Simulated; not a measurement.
**CH₇NSi₂: a spread of methods and bases**

Aim: run CH₇NSi₂ under a spread of inputs, and see what each costs and gives.

The runs use an electronic-structure code, Gaussian basis; the settings change from run to run.

**1. The geometry**

An earlier PBE0-D4 in a triple-zeta def2 set relaxation fixed the geometry.

11 atoms, charge 0, spin multiplicity 1.

Atoms are counted from 1 here; the program's logs count them from 0.

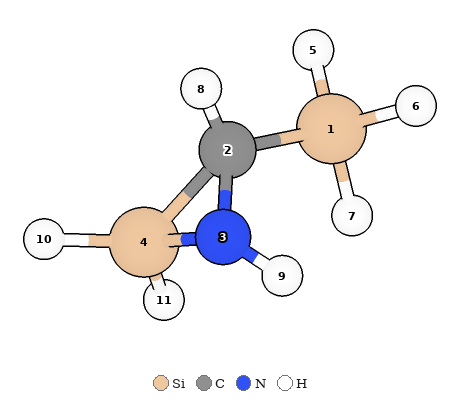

The geometry (silicon light orange, carbon grey, nitrogen blue, hydrogen white); atoms are numbered from 1 in the order of the file.

**2. B3LYP/def2-SVPD**

Options: charge -1, multiplicity 2, restricted open-shell orbitals, finite nuclei, a point charge of 1.00 e beside it, D3(BJ) with three-body dispersion, relativity set to none, the search for lower states set to full.

File in.yaml:

```yaml
crystal:
  periodic: [false, false, false]
  atoms:
    - {symbol: Si, position_ang: [-1.091593, 1.117381, -0.245838]}
    - {symbol: C, position_ang: [-0.425489, -0.570183, 0.157927]}
    - {symbol: N, position_ang: [0.631506, -0.724597, 1.226875]}
    - {symbol: Si, position_ang: [1.278505, -1.017660, -0.347462]}
    - {symbol: H, position_ang: [-1.912719, 1.071109, -1.484722]}
    - {symbol: H, position_ang: [-1.933443, 1.653710, 0.861049]}
    - {symbol: H, position_ang: [0.051553, 2.053738, -0.436706]}
    - {symbol: H, position_ang: [-1.172158, -1.362967, 0.207529]}
    - {symbol: H, position_ang: [0.839331, 0.119852, 1.743152]}
    - {symbol: H, position_ang: [1.699626, -2.404378, -0.632583]}
    - {symbol: H, position_ang: [2.100182, 0.006896, -1.028621]}
basis:
  gaussian: {orbitals: def2-SVPD, nuclear_model: gaussian, point_charges: [{charge: 1.00, position_ang: [5.589, -0.970, -0.446]}]}
total_charge: -1
magnetization: {spin_polarized: false, initial_magnetization: 1}
hamiltonian: {xc: {name: B3LYP}, dispersion: d3bjatm, pseudopotentials: {relativity: none}}
scf: {lower_state_search: full}
```

Command:

```sh
> dft run in.yaml --threads 2 --pin off --events-out ev --progress --plain --max-ram 4352MiB
```

Log:

```text
Functional definition: B3LYP
  name "B3LYP"
  cite "Stephens, Devlin, Chabalowski & Frisch, J. Phys. Chem. 98, 11623 (1994) doi:10.1021/j100096a001"
  cite "Becke, Phys. Rev. A 38, 3098 (1988) doi:10.1103/PhysRevA.38.3098"
  cite "Lee, Yang & Parr, Phys. Rev. B 37, 785 (1988) doi:10.1103/PhysRevB.37.785"
  cite "Vosko, Wilk & Nusair, Can. J. Phys. 58, 1200 (1980) doi:10.1139/p80-159"
  parameter a0 = 0.2
  parameter ax = 0.72
  parameter ac = 0.81
  exchange = (1 - a0 - ax)*slater_x + ax*b88_x + a0*exact_x
  correlation = (1 - ac)*vwn_rpa_c + ac*lyp_c
1266 factors; their error is unknown
mean field evaluation 1: about -18390.7151 eV, gradient 2.9e1 eV
mean field evaluation 2: about -18389.2860 eV, gradient 4.0e1 eV
mean field evaluation 4: about -18392.8658 eV, gradient 1.2e0 eV
mean field evaluation 8: about -18392.8729 eV, gradient 2.8e-2 eV
mean field evaluation 16: about -18392.9529 eV, gradient 6.6e-5 eV
mean field evaluation 32: about -18233.0111 eV, gradient 1.6e2 eV
mean field evaluation 64: about -18392.8729 eV, gradient 3.2e-2 eV
mean field evaluation 96: about -18357.4836 eV, gradient 9.5e1 eV
mean field evaluation 128: about -18392.9529 eV, gradient 3.1e-3 eV
mean field -18392.95291813 eV, -675.9285525502 hartree, gradient 7.7e-6 eV, S^2 0.750000; 5 other end points of the search recorded, 0 dependent functions left out
reference -18392.95321626 eV, -675.9285635061 hartree; 25, 24 occupied and 119, 120 virtual orbitals, 1266 factors
Total energy: -18393.41104007 eV, -675.9453882207 hartree
```

Run time: 15 s. Hardware: 2 threads of AMD EPYC 7B13, shared host; peak memory 0.49 GiB.

**3. B2GP-PLYP/x2c-TZVPPall**

Set apart from the defaults: charge +1, multiplicity 2.

Changes to in.yaml since step 2:

```diff
@@ -15,6 +15,6 @@
 basis:
-  gaussian: {orbitals: def2-SVPD, nuclear_model: gaussian, point_charges: [{charge: 1.00, position_ang: [5.589, -0.970, -0.446]}]}
-total_charge: -1
-magnetization: {spin_polarized: false, initial_magnetization: 1}
-hamiltonian: {xc: {name: B3LYP}, dispersion: d3bjatm, pseudopotentials: {relativity: none}}
-scf: {lower_state_search: full}
+  gaussian: {orbitals: x2c-TZVPPall}
+total_charge: 1
+magnetization: {spin_polarized: true, initial_magnetization: 1}
+hamiltonian: {xc: {name: B2GP-PLYP}}
+output: {forces: true}
```

Launched as before.

Log, shortened:

```text
Functional definition: B2GP-PLYP
  name "B2GP-PLYP"
  cite "Karton, Tarnopolsky, Lamère, Schatz & Martin, J. Phys. Chem. A 112, 12868 (2008) doi:10.1021/jp801805p"
  cite "Becke, Phys. Rev. A 38, 3098 (1988) doi:10.1103/PhysRevA.38.3098"
  cite "Lee, Yang & Parr, Phys. Rev. B 37, 785 (1988) doi:10.1103/PhysRevB.37.785"
[...]
1403 factors; integrals over basis functions are off by at most 8.8e-4 eV
[...]
mean field -18403.55797771 eV, -676.3182813012 hartree, gradient 4.8e-6 eV, S^2 0.762374; 4 other end points of the search recorded, 0 dependent functions left out
12 core orbitals not correlated: weight in the atoms' cores, before any rotation towards them, 1.000 or more for the frozen orbitals, at most 0.000 for the correlated occupied ones
reference -18403.55811690 eV, -676.3182864163 hartree; 12, 11 occupied and 220, 221 virtual orbitals, 1403 factors
[...]
Atom 1 at    -0.425489    -0.570183     0.157927 Å, force    -0.320117    -0.025035     2.115183 eV/Å
Atom 2 at     0.631506    -0.724597     1.226875 Å, force    -1.204511     1.034443    -0.814023 eV/Å
Atom 3 at     1.278505    -1.017660    -0.347462 Å, force     2.419816    -1.745185    -1.854951 eV/Å
Atom 4 at    -1.912719     1.071109    -1.484722 Å, force     0.317812    -0.356052     0.221483 eV/Å
Atom 5 at    -1.933443     1.653710     0.861049 Å, force     0.252415    -0.322532    -0.146475 eV/Å
Atom 6 at     0.051553     2.053738    -0.436706 Å, force    -0.018718    -0.463887     0.066474 eV/Å
Atom 7 at    -1.172158    -1.362967     0.207529 Å, force     0.372547    -0.474968    -0.597840 eV/Å
Atom 8 at     0.839331     0.119852     1.743152 Å, force    -0.042748     0.213436     0.378256 eV/Å
Atom 9 at     1.699626    -2.404378    -0.632583 Å, force    -0.416603     0.258508     0.122117 eV/Å
Atom 10 at     2.100182     0.006896    -1.028621 Å, force    -0.200467    -0.103713     0.437178 eV/Å
Dipole moment:     0.362167    -0.299353     0.069838 e Å
```

Run time: 42 s. Hardware: 2 threads of AMD EPYC 7B13, shared host; peak memory 1.2 GiB.

Largest force 3.513 eV/Å, ⟨S²⟩ 0.762.

**4. wB97M-V/def2-mTZVPP**

Set apart from the defaults: density fitting with cc-pVTZ-jkfit, high accuracy.

Changes to in.yaml since step 3:

```diff
@@ -15,6 +15,5 @@
 basis:
-  gaussian: {orbitals: x2c-TZVPPall}
-total_charge: 1
-magnetization: {spin_polarized: true, initial_magnetization: 1}
-hamiltonian: {xc: {name: B2GP-PLYP}}
+  gaussian: {orbitals: def2-mTZVPP, fitting: {mean_field: cc-pVTZ-jkfit}}
+hamiltonian: {xc: {name: wB97M-V}}
+accuracy: high
 output: {forces: true}
```

Launched as before.

Log, shortened:

```text
Functional definition: wB97M-V
  name "wB97M-V"
  cite "Mardirossian & Head-Gordon, J. Chem. Phys. 144, 214110 (2016) doi:10.1063/1.4952647"
  cite "Becke, J. Chem. Phys. 107, 8554 (1997) doi:10.1063/1.475007"
  cite "Vydrov & Van Voorhis, J. Chem. Phys. 133, 244103 (2010) doi:10.1063/1.3521275"
  # Of w^i u^j: cxij and so on, Table III.
[...]
  gx(w, u) = 1 - cx + cx01*u + cx10*w
  gss(w, u) = css00 + css04*u^4 + css10*w + css20*w^2 + css43*w^4*u^3
  gos(w, u) = cos00 + cos10*w + (cos20 + cos21*u)*w^2 + (cos60 + cos61*u)*w^6
[...]
      + integral(e_c_pw_mod_opposite_spin*gos(b97_w_opposite, b97_u_opposite)) + vv10(b, c)
610 factors; integrals over basis functions are off by at most 2.6e-1 eV
610 factors; integrals over basis functions are off by at most 2.3e-7 eV
[...]
Atom 1 at    -0.425489    -0.570183     0.157927 Å, force    -0.226424    -0.089313    -0.184419 eV/Å
Atom 2 at     0.631506    -0.724597     1.226875 Å, force     0.065082     0.022387     0.314563 eV/Å
Atom 3 at     1.278505    -1.017660    -0.347462 Å, force     0.269246    -0.101096    -0.293032 eV/Å
Atom 4 at    -1.912719     1.071109    -1.484722 Å, force     0.093569    -0.000927     0.128433 eV/Å
Atom 5 at    -1.933443     1.653710     0.861049 Å, force     0.086131    -0.058741    -0.122392 eV/Å
Atom 6 at     0.051553     2.053738    -0.436706 Å, force    -0.107681    -0.098840     0.014617 eV/Å
Atom 7 at    -1.172158    -1.362967     0.207529 Å, force     0.018995     0.018972     0.020753 eV/Å
Atom 8 at     0.839331     0.119852     1.743152 Å, force     0.004030     0.031939     0.013732 eV/Å
Atom 9 at     1.699626    -2.404378    -0.632583 Å, force    -0.045551     0.161138     0.025947 eV/Å
Atom 10 at     2.100182     0.006896    -1.028621 Å, force    -0.086984    -0.110385     0.076180 eV/Å
Dipole moment:     0.148656     0.044240    -0.170546 e Å
```

Wall time 27 s (2 threads of AMD EPYC 7B13, shared host); peak memory 0.64 GiB.

Largest force 0.411 eV/Å, dipole 1.11 D.

**5. B2GP-PLYP/6-31G**

Options: finite nuclei.

Changes to in.yaml since step 4:

```diff
@@ -15,5 +15,4 @@
 basis:
-  gaussian: {orbitals: def2-mTZVPP, fitting: {mean_field: cc-pVTZ-jkfit}}
-hamiltonian: {xc: {name: wB97M-V}}
-accuracy: high
+  gaussian: {orbitals: 6-31G, nuclear_model: gaussian}
+hamiltonian: {xc: {name: B2GP-PLYP}}
 output: {forces: true}
```

Same command.

Log, shortened:

```text
Functional definition: B2GP-PLYP
  name "B2GP-PLYP"
  cite "Karton, Tarnopolsky, Lamère, Schatz & Martin, J. Phys. Chem. A 112, 12868 (2008) doi:10.1021/jp801805p"
  cite "Becke, Phys. Rev. A 38, 3098 (1988) doi:10.1103/PhysRevA.38.3098"
  cite "Lee, Yang & Parr, Phys. Rev. B 37, 785 (1988) doi:10.1103/PhysRevB.37.785"
[...]
763 factors; integrals over basis functions are off by at most 1.9e-4 eV
[...]
mean field -18371.37122383 eV, -675.1354399129 hartree, gradient 3.4e-6 eV, S^2 0.000000; 0 other end points of the search recorded, 0 dependent functions left out
12 core orbitals not correlated: weight in the atoms' cores, before any rotation towards them, 1.000 or more for the frozen orbitals, at most 0.000 for the correlated occupied ones
reference -18371.37134584 eV, -675.1354443969 hartree; 12, 12 occupied and 34, 34 virtual orbitals, 763 factors
[...]
Atom 1 at    -0.425489    -0.570183     0.157927 Å, force    -1.397293    -0.492765     0.038778 eV/Å
Atom 2 at     0.631506    -0.724597     1.226875 Å, force    -0.338324     0.670580     2.137465 eV/Å
Atom 3 at     1.278505    -1.017660    -0.347462 Å, force     1.928421    -1.093231    -2.250521 eV/Å
Atom 4 at    -1.912719     1.071109    -1.484722 Å, force    -0.125563     0.018988    -0.219055 eV/Å
Atom 5 at    -1.933443     1.653710     0.861049 Å, force    -0.132476     0.094840     0.175198 eV/Å
Atom 6 at     0.051553     2.053738    -0.436706 Å, force     0.178036     0.151691    -0.037482 eV/Å
Atom 7 at    -1.172158    -1.362967     0.207529 Å, force     0.063867     0.130382    -0.043207 eV/Å
Atom 8 at     0.839331     0.119852     1.743152 Å, force     0.031710    -0.025178     0.517793 eV/Å
Atom 9 at     1.699626    -2.404378    -0.632583 Å, force     0.081346    -0.168288    -0.073022 eV/Å
Atom 10 at     2.100182     0.006896    -1.028621 Å, force     0.086644     0.190292    -0.142452 eV/Å
Dipole moment:     0.120696     0.147785    -0.241266 e Å
```

Wall time 2.8 s (2 threads of AMD EPYC 7B13, shared host).

Largest force 3.159 eV/Å, dipole 1.48 D.

(Continued in part 2 of 2.)
